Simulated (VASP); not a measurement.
# NiSi: crystal structure

NiSi (space group Pmmn, No. 59), a = 2.995 Å, b = 3.308 Å and c = 4.692 Å. Cell and atoms were relaxed with rev-vdW-DF2 in VASP.

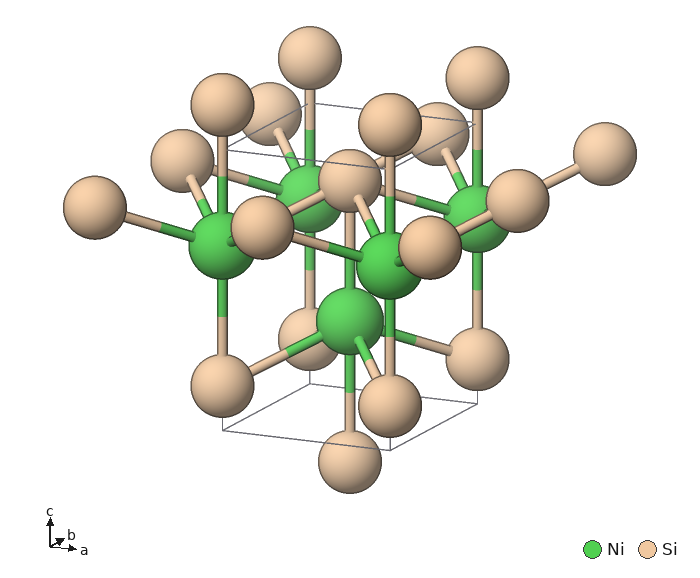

Atoms beyond the cell are drawn where they complete the neighbours of those inside.

Each Ni has six Si neighbours, 2.34–2.39 Å away. Each Si is bound to six Ni. The bonds link all atoms into one three-dimensional net.

The conventional cell holds 2 formula units in 46.5 Å³, which makes a density of 6.20 g/cm³.

Cost of the run (VASP, cell relaxation, rev-vdW-DF2, spin-polarised, SiNi, 4 atoms, k-mesh 9×8×6, cutoff 520 eV): 5.2 min of wall time on 8 MPI ranks of Intel Xeon Platinum 8259CL at 2.50GHz (Skylake/Cascade Lake), shared host.
